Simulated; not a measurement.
**SiH2O (triplet): PBE, BLYP, r2SCAN, B97M-V, PBE0, B3LYP over vertical spin and charge gaps, def2-QZVPP**

How well do these functionals follow the top wave-function level for SiH2O (triplet) over vertical spin and charge gaps?

Computed with an electronic-structure code, Gaussian basis. Level: def2-QZVPP, all electrons in the functionals.

To be run: PBE, BLYP, r2SCAN, B97M-V, PBE0, B3LYP, at charge 0, triplet; charge 0, singlet; charge 0, quintet; charge 1, doublet; charge 1, quartet.

2 further runs of the same task are left out: 2 set aside as unsound or not needed.

### 1 The geometry

The geometry is a PBE0/def2-TZVP stationary point (not a proven minimum).

4 atoms, charge 0, spin multiplicity 3.

Atoms are counted from 1 here; the program's logs count them from 0.

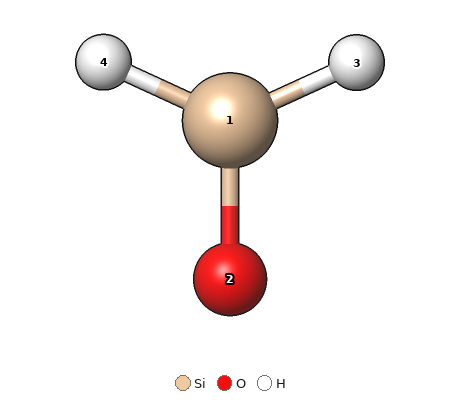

The structure; silicon light orange, oxygen red, hydrogen white; atoms are numbered from 1 in the order of the file.

As a file:

| atom | x (Å) | y (Å) | z (Å) |
| --- | --- | --- | --- |
| Si1 | 0.0000 | 0.0000 | 0.5550 |
| O2 | 0.0000 | 0.0000 | -1.1214 |
| H3 | 0.0000 | 1.3319 | 1.1682 |
| H4 | 0.0000 | -1.3319 | 1.1682 |

No dispersion term is added; B97M-V holds VV10 nonlocal correlation. B3LYP takes the VWN-RPA correlation.

The geometry shown and the zero of energy belong to the point charge 0, triplet. The yardstick, UCCSD(T), and other wave-function levels (R restricted, U unrestricted, valence and pair active spaces) come from earlier runs.

### 2 PBE, charge 0, triplet

in.yaml

```yaml
crystal:
  periodic: [false, false, false]
  atoms:
    - {symbol: Si, position_ang: [0.000000, 0.000000, 0.554993]}
    - {symbol: O, position_ang: [0.000000, 0.000000, -1.121434]}
    - {symbol: H, position_ang: [0.000000, 1.331946, 1.168229]}
    - {symbol: H, position_ang: [0.000000, -1.331946, 1.168229]}
basis:
  gaussian: {orbitals: "def2-QZVPP.json"}
magnetization: {spin_polarized: true, initial_magnetization: 2}
hamiltonian: {xc: {name: PBE}}
output: {orbitals: {seedname: orbitals}}
```

Command:

```sh
dft run in.yaml --threads 2 --pin off --events-out ev --progress --plain --max-ram 24576MiB --backend cuda --devices 0, --max-vram 18GiB
```

What it wrote, shortened:

```text
Functional definition: PBE
  name "PBE"
  cite "Perdew, Burke & Ernzerhof, Phys. Rev. Lett. 77, 3865 (1996) doi:10.1103/PhysRevLett.77.3865"
  parent pbe
[...]
663 factors; their error is unknown
[...]
mean field -9948.90561657 eV, -365.6155377986 hartree, gradient 1.4e-5 eV, S^2 2.005960; 4 other end points of the search recorded, 0 dependent functions left out
reference -9948.90566169 eV, -365.6155394565 hartree; 13, 11 occupied and 174, 176 virtual orbitals, 663 factors
Total energy: -9948.90566169 eV, -365.6155394565 hartree
```

It took 11 s on 1 × H100 (card shared with other runs) with 2 threads of AMD EPYC 7R13, shared host; peak host memory 0.77 GiB.

From the report: ⟨S²⟩ of the determinant 2.006 (pure triplet: 2.00).

### 3 PBE, charge 0, singlet

in.yaml: that of step 2 with these lines changed.

```diff
@@ -9,3 +9,3 @@
   gaussian: {orbitals: "def2-QZVPP.json"}
-magnetization: {spin_polarized: true, initial_magnetization: 2}
+magnetization: {spin_polarized: true, initial_magnetization: 0}
 hamiltonian: {xc: {name: PBE}}
```

Same command.

What it wrote, shortened:

```text
Functional definition: PBE
  name "PBE"
  cite "Perdew, Burke & Ernzerhof, Phys. Rev. Lett. 77, 3865 (1996) doi:10.1103/PhysRevLett.77.3865"
  parent pbe
[...]
663 factors; their error is unknown
[...]
mean field -9951.56946822 eV, -365.7134325409 hartree, gradient 5.4e-5 eV, S^2 0.000000; 0 other end points of the search recorded, 0 dependent functions left out
reference -9951.56950843 eV, -365.7134340186 hartree; 12, 12 occupied and 175, 175 virtual orbitals, 663 factors
Total energy: -9951.56950843 eV, -365.7134340186 hartree
```

It took 11 s on 1 × H100 (card shared with other runs) with 2 threads of AMD EPYC 7R13, shared host; peak host memory 0.77 GiB.

From the report: ⟨S²⟩ of the determinant 0.000 (pure singlet: 0.00).

From charge 0, triplet: -2.664 eV.

### 4 PBE, charge 0, quintet

in.yaml: that of step 3 with these lines changed.

```diff
@@ -9,3 +9,3 @@
   gaussian: {orbitals: "def2-QZVPP.json"}
-magnetization: {spin_polarized: true, initial_magnetization: 0}
+magnetization: {spin_polarized: true, initial_magnetization: 4}
 hamiltonian: {xc: {name: PBE}}
```

The command is unchanged.

What it wrote, shortened:

```text
Functional definition: PBE
  name "PBE"
  cite "Perdew, Burke & Ernzerhof, Phys. Rev. Lett. 77, 3865 (1996) doi:10.1103/PhysRevLett.77.3865"
  parent pbe
[...]
663 factors; their error is unknown
[...]
mean field -9942.35500330 eV, -365.3748072010 hartree, gradient 4.5e-5 eV, S^2 6.008121; 12 other end points of the search recorded, 0 dependent functions left out
reference -9942.35505021 eV, -365.3748089251 hartree; 14, 10 occupied and 173, 177 virtual orbitals, 663 factors
Total energy: -9942.35505021 eV, -365.3748089251 hartree
```

Run time: 16 s. Hardware: 1 × H100 (card shared with other runs) with 2 threads of AMD EPYC 7R13, shared host; peak host memory 0.79 GiB.

From the report: ⟨S²⟩ of the determinant 6.008 (pure quintet: 6.00).

From charge 0, triplet: +6.551 eV.

### 5 PBE, charge 1, doublet

in.yaml: that of step 4 with these lines changed.

```diff
@@ -9,3 +9,4 @@
   gaussian: {orbitals: "def2-QZVPP.json"}
-magnetization: {spin_polarized: true, initial_magnetization: 4}
+total_charge: 1
+magnetization: {spin_polarized: true, initial_magnetization: 1}
 hamiltonian: {xc: {name: PBE}}
```

The command is unchanged.

What it wrote, shortened:

```text
Functional definition: PBE
  name "PBE"
  cite "Perdew, Burke & Ernzerhof, Phys. Rev. Lett. 77, 3865 (1996) doi:10.1103/PhysRevLett.77.3865"
  parent pbe
[...]
663 factors; their error is unknown
[...]
mean field -9941.51422875 eV, -365.3439093061 hartree, gradient 3.0e-5 eV, S^2 0.755932; 4 other end points of the search recorded, 0 dependent functions left out
reference -9941.51426258 eV, -365.3439105495 hartree; 12, 11 occupied and 175, 176 virtual orbitals, 663 factors
Total energy: -9941.51426258 eV, -365.3439105495 hartree
```

It took 5.5 s on 1 × H100 (card shared with other runs) with 2 threads of AMD EPYC 7R13, shared host; peak host memory 0.78 GiB.

From the report: ⟨S²⟩ of the determinant 0.756 (pure doublet: 0.75).

From charge 0, triplet: +7.391 eV.

### 6 PBE, charge 1, quartet

in.yaml: that of step 5 with these lines changed.

```diff
@@ -10,3 +10,3 @@
 total_charge: 1
-magnetization: {spin_polarized: true, initial_magnetization: 1}
+magnetization: {spin_polarized: true, initial_magnetization: 3}
 hamiltonian: {xc: {name: PBE}}
```

Same command.

What it wrote, shortened:

```text
Functional definition: PBE
  name "PBE"
  cite "Perdew, Burke & Ernzerhof, Phys. Rev. Lett. 77, 3865 (1996) doi:10.1103/PhysRevLett.77.3865"
  parent pbe
[...]
663 factors; their error is unknown
[...]
mean field -9936.78443846 eV, -365.1700927189 hartree, gradient 4.0e-6 eV, S^2 3.756469; 8 other end points of the search recorded, 0 dependent functions left out
reference -9936.78448226 eV, -365.1700943285 hartree; 13, 10 occupied and 174, 177 virtual orbitals, 663 factors
Total energy: -9936.78448226 eV, -365.1700943285 hartree
```

Run time: 12 s. Hardware: 1 × H100 (card shared with other runs) with 2 threads of AMD EPYC 7R13, shared host; peak host memory 0.78 GiB.

From the report: ⟨S²⟩ of the determinant 3.756 (pure quartet: 3.75).

From charge 0, triplet: +12.121 eV.

### 7 BLYP, charge 0, triplet

in.yaml: that of step 6 with these lines changed.

```diff
@@ -9,5 +9,3 @@
   gaussian: {orbitals: "def2-QZVPP.json"}
-total_charge: 1
-magnetization: {spin_polarized: true, initial_magnetization: 3}
-hamiltonian: {xc: {name: PBE}}
-output: {orbitals: {seedname: orbitals}}
+magnetization: {spin_polarized: true, initial_magnetization: 2}
+hamiltonian: {xc: {name: BLYP}}
```

Same command.

What it wrote, shortened:

```text
Functional definition: BLYP
  name "BLYP"
  cite "Becke, Phys. Rev. A 38, 3098 (1988) doi:10.1103/PhysRevA.38.3098"
  cite "Lee, Yang & Parr, Phys. Rev. B 37, 785 (1988) doi:10.1103/PhysRevB.37.785"
[...]
663 factors; their error is unknown
[...]
mean field -9954.99574367 eV, -365.8393458415 hartree, gradient 2.2e-5 eV, S^2 2.005144; 4 other end points of the search recorded, 0 dependent functions left out
reference -9954.99605248 eV, -365.8393571899 hartree; 13, 11 occupied and 174, 176 virtual orbitals, 663 factors
Total energy: -9954.99605248 eV, -365.8393571899 hartree
```

Run time: 14 s. Hardware: 1 × H100 (card shared with other runs) with 2 threads of AMD EPYC 7R13, shared host; peak host memory 0.77 GiB.

From the report: ⟨S²⟩ of the determinant 2.005 (pure triplet: 2.00).

### 8 BLYP, charge 0, singlet

in.yaml: that of step 7 with these lines changed.

```diff
@@ -9,3 +9,3 @@
   gaussian: {orbitals: "def2-QZVPP.json"}
-magnetization: {spin_polarized: true, initial_magnetization: 2}
+magnetization: {spin_polarized: true, initial_magnetization: 0}
 hamiltonian: {xc: {name: BLYP}}
```

The command is unchanged.

What it wrote, shortened:

```text
Functional definition: BLYP
  name "BLYP"
  cite "Becke, Phys. Rev. A 38, 3098 (1988) doi:10.1103/PhysRevA.38.3098"
  cite "Lee, Yang & Parr, Phys. Rev. B 37, 785 (1988) doi:10.1103/PhysRevB.37.785"
[...]
663 factors; their error is unknown
[...]
mean field -9957.75016564 eV, -365.9405689818 hartree, gradient 5.5e-5 eV, S^2 0.000000; 0 other end points of the search recorded, 0 dependent functions left out
reference -9957.75045899 eV, -365.9405797621 hartree; 12, 12 occupied and 175, 175 virtual orbitals, 663 factors
Total energy: -9957.75045899 eV, -365.9405797621 hartree
```

Wall time 11 s (1 × H100 (card shared with other runs) with 2 threads of AMD EPYC 7R13, shared host); peak host memory 0.77 GiB.

From the report: ⟨S²⟩ of the determinant 0.000 (pure singlet: 0.00).

From charge 0, triplet: -2.754 eV.

### 9 BLYP, charge 0, quintet

in.yaml: that of step 8 with these lines changed.

```diff
@@ -9,3 +9,3 @@
   gaussian: {orbitals: "def2-QZVPP.json"}
-magnetization: {spin_polarized: true, initial_magnetization: 0}
+magnetization: {spin_polarized: true, initial_magnetization: 4}
 hamiltonian: {xc: {name: BLYP}}
```

The command is unchanged.

What it wrote, shortened:

```text
Functional definition: BLYP
  name "BLYP"
  cite "Becke, Phys. Rev. A 38, 3098 (1988) doi:10.1103/PhysRevA.38.3098"
  cite "Lee, Yang & Parr, Phys. Rev. B 37, 785 (1988) doi:10.1103/PhysRevB.37.785"
[...]
663 factors; their error is unknown
[...]
mean field -9948.36342878 eV, -365.5956127648 hartree, gradient 2.0e-5 eV, S^2 6.009149; 12 other end points of the search recorded, 0 dependent functions left out
reference -9948.36373685 eV, -365.5956240861 hartree; 14, 10 occupied and 173, 177 virtual orbitals, 663 factors
Total energy: -9948.36373685 eV, -365.5956240861 hartree
```

Run time: 19 s. Hardware: 1 × H100 (card shared with other runs) with 2 threads of AMD EPYC 7R13, shared host; peak host memory 0.78 GiB.

From the report: ⟨S²⟩ of the determinant 6.009 (pure quintet: 6.00).

From charge 0, triplet: +6.632 eV.

### 10 BLYP, charge 1, doublet

in.yaml: that of step 9 with these lines changed.

```diff
@@ -9,3 +9,4 @@
   gaussian: {orbitals: "def2-QZVPP.json"}
-magnetization: {spin_polarized: true, initial_magnetization: 4}
+total_charge: 1
+magnetization: {spin_polarized: true, initial_magnetization: 1}
 hamiltonian: {xc: {name: BLYP}}
```

The command is unchanged.

What it wrote, shortened:

```text
Functional definition: BLYP
  name "BLYP"
  cite "Becke, Phys. Rev. A 38, 3098 (1988) doi:10.1103/PhysRevA.38.3098"
  cite "Lee, Yang & Parr, Phys. Rev. B 37, 785 (1988) doi:10.1103/PhysRevB.37.785"
[...]
663 factors; their error is unknown
[...]
mean field -9947.79525106 eV, -365.5747326186 hartree, gradient 2.5e-5 eV, S^2 0.755532; 4 other end points of the search recorded, 0 dependent functions left out
reference -9947.79551249 eV, -365.5747422259 hartree; 12, 11 occupied and 175, 176 virtual orbitals, 663 factors
Total energy: -9947.79551249 eV, -365.5747422259 hartree
```

It took 8.5 s on 1 × H100 (card shared with other runs) with 2 threads of AMD EPYC 7R13, shared host; peak host memory 0.78 GiB.

From the report: ⟨S²⟩ of the determinant 0.756 (pure doublet: 0.75).

From charge 0, triplet: +7.201 eV.

### 11 BLYP, charge 1, quartet

in.yaml: that of step 10 with these lines changed.

```diff
@@ -10,3 +10,3 @@
 total_charge: 1
-magnetization: {spin_polarized: true, initial_magnetization: 1}
+magnetization: {spin_polarized: true, initial_magnetization: 3}
 hamiltonian: {xc: {name: BLYP}}
```

Launched as before.

What it wrote, shortened:

```text
Functional definition: BLYP
  name "BLYP"
  cite "Becke, Phys. Rev. A 38, 3098 (1988) doi:10.1103/PhysRevA.38.3098"
  cite "Lee, Yang & Parr, Phys. Rev. B 37, 785 (1988) doi:10.1103/PhysRevB.37.785"
[...]
663 factors; their error is unknown
[...]
mean field -9942.92205092 eV, -365.3956458169 hartree, gradient 1.9e-5 eV, S^2 3.756267; 9 other end points of the search recorded, 0 dependent functions left out
reference -9942.92233065 eV, -365.3956560967 hartree; 13, 10 occupied and 174, 177 virtual orbitals, 663 factors
Total energy: -9942.92233065 eV, -365.3956560967 hartree
```

Wall time 15 s (1 × H100 (card shared with other runs) with 2 threads of AMD EPYC 7R13, shared host); peak host memory 0.78 GiB.

From the report: ⟨S²⟩ of the determinant 3.756 (pure quartet: 3.75).

From charge 0, triplet: +12.074 eV.

### 12 r2SCAN, charge 0, triplet

in.yaml: that of step 11 with these lines changed.

```diff
@@ -9,4 +9,3 @@
   gaussian: {orbitals: "def2-QZVPP.json"}
-total_charge: 1
-magnetization: {spin_polarized: true, initial_magnetization: 3}
-hamiltonian: {xc: {name: BLYP}}
+magnetization: {spin_polarized: true, initial_magnetization: 2}
+hamiltonian: {xc: {name: r2SCAN}}
```

Same command.

What it wrote, shortened:

```text
Functional definition: r2SCAN
  name "r2SCAN"
  cite "Furness, Kaplan, Ning, Perdew & Sun, J. Phys. Chem. Lett. 11, 8208 (2020) doi:10.1021/acs.jpclett.0c02405"
  cite "Furness, Kaplan, Ning, Perdew & Sun, J. Phys. Chem. Lett. 11, 9248 (2020) doi:10.1021/acs.jpclett.0c03077"
  parent r2scan
[...]
663 factors; their error is unknown
[...]
mean field -9953.53387557 eV, -365.7856231795 hartree, gradient 7.6e-6 eV, S^2 2.013528; 1 other end points of the search recorded, 0 dependent functions left out
reference -9953.53389323 eV, -365.7856238284 hartree; 13, 11 occupied and 174, 176 virtual orbitals, 663 factors
Total energy: -9953.53389323 eV, -365.7856238284 hartree
```

Run time: 13 s. Hardware: 1 × H100 (card shared with other runs) with 2 threads of AMD EPYC 7R13, shared host; peak host memory 0.82 GiB.

From the report: ⟨S²⟩ of the determinant 2.014 (pure triplet: 2.00).

### 13 r2SCAN, charge 0, singlet

in.yaml: that of step 12 with these lines changed.

```diff
@@ -9,3 +9,3 @@
   gaussian: {orbitals: "def2-QZVPP.json"}
-magnetization: {spin_polarized: true, initial_magnetization: 2}
+magnetization: {spin_polarized: true, initial_magnetization: 0}
 hamiltonian: {xc: {name: r2SCAN}}
```

Same command.

What it wrote, shortened:

```text
Functional definition: r2SCAN
  name "r2SCAN"
  cite "Furness, Kaplan, Ning, Perdew & Sun, J. Phys. Chem. Lett. 11, 8208 (2020) doi:10.1021/acs.jpclett.0c02405"
  cite "Furness, Kaplan, Ning, Perdew & Sun, J. Phys. Chem. Lett. 11, 9248 (2020) doi:10.1021/acs.jpclett.0c03077"
  parent r2scan
[...]
663 factors; their error is unknown
[...]
mean field -9955.87672210 eV, -365.8717212016 hartree, gradient 7.2e-6 eV, S^2 0.000000; 1 other end points of the search recorded, 0 dependent functions left out
reference -9955.87673781 eV, -365.8717217790 hartree; 12, 12 occupied and 175, 175 virtual orbitals, 663 factors
Total energy: -9955.87673781 eV, -365.8717217790 hartree
```

Run time: 10 s. Hardware: 1 × H100 (card shared with other runs) with 2 threads of AMD EPYC 7R13, shared host; peak host memory 0.8 GiB.

From the report: ⟨S²⟩ of the determinant 0.000 (pure singlet: 0.00).

From charge 0, triplet: -2.343 eV.

### 14 r2SCAN, charge 0, quintet

in.yaml: that of step 13 with these lines changed.

```diff
@@ -9,3 +9,3 @@
   gaussian: {orbitals: "def2-QZVPP.json"}
-magnetization: {spin_polarized: true, initial_magnetization: 0}
+magnetization: {spin_polarized: true, initial_magnetization: 4}
 hamiltonian: {xc: {name: r2SCAN}}
```

The command is unchanged.

What it wrote, shortened:

```text
Functional definition: r2SCAN
  name "r2SCAN"
  cite "Furness, Kaplan, Ning, Perdew & Sun, J. Phys. Chem. Lett. 11, 8208 (2020) doi:10.1021/acs.jpclett.0c02405"
  cite "Furness, Kaplan, Ning, Perdew & Sun, J. Phys. Chem. Lett. 11, 9248 (2020) doi:10.1021/acs.jpclett.0c03077"
  parent r2scan
[...]
663 factors; their error is unknown
[...]
mean field -9946.95328569 eV, -365.5437909621 hartree, gradient 1.9e-5 eV, S^2 6.021249; 5 other end points of the search recorded, 0 dependent functions left out
reference -9946.95330327 eV, -365.5437916080 hartree; 14, 10 occupied and 173, 177 virtual orbitals, 663 factors
Total energy: -9946.95330327 eV, -365.5437916080 hartree
```

Run time: 16 s. Hardware: 1 × H100 (card shared with other runs) with 2 threads of AMD EPYC 7R13, shared host; peak host memory 0.8 GiB.

From the report: ⟨S²⟩ of the determinant 6.021 (pure quintet: 6.00).

From charge 0, triplet: +6.581 eV.

### 15 r2SCAN, charge 1, doublet

in.yaml: that of step 14 with these lines changed.

```diff
@@ -9,3 +9,4 @@
   gaussian: {orbitals: "def2-QZVPP.json"}
-magnetization: {spin_polarized: true, initial_magnetization: 4}
+total_charge: 1
+magnetization: {spin_polarized: true, initial_magnetization: 1}
 hamiltonian: {xc: {name: r2SCAN}}
```

Same command.

What it wrote, shortened:

```text
Functional definition: r2SCAN
  name "r2SCAN"
  cite "Furness, Kaplan, Ning, Perdew & Sun, J. Phys. Chem. Lett. 11, 8208 (2020) doi:10.1021/acs.jpclett.0c02405"
  cite "Furness, Kaplan, Ning, Perdew & Sun, J. Phys. Chem. Lett. 11, 9248 (2020) doi:10.1021/acs.jpclett.0c03077"
  parent r2scan
[...]
663 factors; their error is unknown
[...]
mean field -9946.02602740 eV, -365.5097148486 hartree, gradient 4.0e-5 eV, S^2 0.759398; 1 other end points of the search recorded, 0 dependent functions left out
reference -9946.02603897 eV, -365.5097152736 hartree; 12, 11 occupied and 175, 176 virtual orbitals, 663 factors
Total energy: -9946.02603897 eV, -365.5097152736 hartree
```

Wall time 11 s (1 × H100 (card shared with other runs) with 2 threads of AMD EPYC 7R13, shared host); peak host memory 0.8 GiB.

From the report: ⟨S²⟩ of the determinant 0.759 (pure doublet: 0.75).

From charge 0, triplet: +7.508 eV.

### 16 r2SCAN, charge 1, quartet

in.yaml: that of step 15 with these lines changed.

```diff
@@ -10,3 +10,3 @@
 total_charge: 1
-magnetization: {spin_polarized: true, initial_magnetization: 1}
+magnetization: {spin_polarized: true, initial_magnetization: 3}
 hamiltonian: {xc: {name: r2SCAN}}
```

The command is unchanged.

What it wrote, shortened:

```text
Functional definition: r2SCAN
  name "r2SCAN"
  cite "Furness, Kaplan, Ning, Perdew & Sun, J. Phys. Chem. Lett. 11, 8208 (2020) doi:10.1021/acs.jpclett.0c02405"
  cite "Furness, Kaplan, Ning, Perdew & Sun, J. Phys. Chem. Lett. 11, 9248 (2020) doi:10.1021/acs.jpclett.0c03077"
  parent r2scan
[...]
663 factors; their error is unknown
[...]
mean field -9941.33626894 eV, -365.3373694039 hartree, gradient 2.2e-5 eV, S^2 3.765244; 4 other end points of the search recorded, 0 dependent functions left out
reference -9941.33628540 eV, -365.3373700086 hartree; 13, 10 occupied and 174, 177 virtual orbitals, 663 factors
Total energy: -9941.33628540 eV, -365.3373700086 hartree
```

It took 16 s on 1 × H100 (card shared with other runs) with 2 threads of AMD EPYC 7R13, shared host; peak host memory 0.8 GiB.

From the report: ⟨S²⟩ of the determinant 3.765 (pure quartet: 3.75).

From charge 0, triplet: +12.198 eV.

### 17 B97M-V, charge 0, triplet

in.yaml: that of step 16 with these lines changed.

```diff
@@ -9,4 +9,3 @@
   gaussian: {orbitals: "def2-QZVPP.json"}
-total_charge: 1
-magnetization: {spin_polarized: true, initial_magnetization: 3}
-hamiltonian: {xc: {name: r2SCAN}}
+magnetization: {spin_polarized: true, initial_magnetization: 2}
+hamiltonian: {xc: {name: B97M-V}}
```

The command is unchanged.

What it wrote, shortened:

```text
Functional definition: B97M-V
  name "B97M-V"
  cite "Mardirossian & Head-Gordon, J. Chem. Phys. 142, 074111 (2015) doi:10.1063/1.4907719"
  cite "Becke, J. Chem. Phys. 107, 8554 (1997) doi:10.1063/1.475007"
  cite "Vydrov & Van Voorhis, J. Chem. Phys. 133, 244103 (2010) doi:10.1063/1.3521275"
  # Of w^i u^j: cxij and so on, Table III.
[...]
  gx(w, u) = cx00 + cx01*u + cx02*u^2 + (cx10 + cx11*u)*w
[...]
  gos(w, u) = cos00 + cos01*u + cos03*u^3 + cos10*w + cos32*w^3*u^2
[...]
      + integral(e_c_pw_mod_opposite_spin*gos(b97_w_opposite, b97_u_opposite)) + vv10(b, c)
663 factors; their error is unknown
[...]
mean field -9952.49034388 eV, -365.7472740972 hartree, gradient 1.9e-5 eV, S^2 2.009669; 1 other end points of the search recorded, 0 dependent functions left out
reference -9952.49040723 eV, -365.7472764255 hartree; 13, 11 occupied and 174, 176 virtual orbitals, 663 factors
Total energy: -9952.49040723 eV, -365.7472764255 hartree
```

Wall time 11 s (1 × H100 (card shared with other runs) with 2 threads of AMD EPYC 7R13, shared host); peak host memory 0.87 GiB.

From the report: ⟨S²⟩ of the determinant 2.010 (pure triplet: 2.00).

### 18 B97M-V, charge 0, singlet

in.yaml: that of step 17 with these lines changed.

```diff
@@ -9,3 +9,3 @@
   gaussian: {orbitals: "def2-QZVPP.json"}
-magnetization: {spin_polarized: true, initial_magnetization: 2}
+magnetization: {spin_polarized: true, initial_magnetization: 0}
 hamiltonian: {xc: {name: B97M-V}}
```

Launched as before.

What it wrote, shortened:

```text
Functional definition: B97M-V
  name "B97M-V"
  cite "Mardirossian & Head-Gordon, J. Chem. Phys. 142, 074111 (2015) doi:10.1063/1.4907719"
  cite "Becke, J. Chem. Phys. 107, 8554 (1997) doi:10.1063/1.475007"
  cite "Vydrov & Van Voorhis, J. Chem. Phys. 133, 244103 (2010) doi:10.1063/1.3521275"
  # Of w^i u^j: cxij and so on, Table III.
[...]
  gx(w, u) = cx00 + cx01*u + cx02*u^2 + (cx10 + cx11*u)*w
[...]
  gos(w, u) = cos00 + cos01*u + cos03*u^3 + cos10*w + cos32*w^3*u^2
[...]
      + integral(e_c_pw_mod_opposite_spin*gos(b97_w_opposite, b97_u_opposite)) + vv10(b, c)
663 factors; their error is unknown
[...]
mean field -9954.90444447 eV, -365.8359906578 hartree, gradient 3.0e-5 eV, S^2 0.000000; 1 other end points of the search recorded, 0 dependent functions left out
reference -9954.90450326 eV, -365.8359928181 hartree; 12, 12 occupied and 175, 175 virtual orbitals, 663 factors
Total energy: -9954.90450326 eV, -365.8359928181 hartree
```

It took 10 s on 1 × H100 (card shared with other runs) with 2 threads of AMD EPYC 7R13, shared host; peak host memory 0.85 GiB.

From the report: ⟨S²⟩ of the determinant 0.000 (pure singlet: 0.00).

From charge 0, triplet: -2.414 eV.

(Continued in part 2 of 2.)
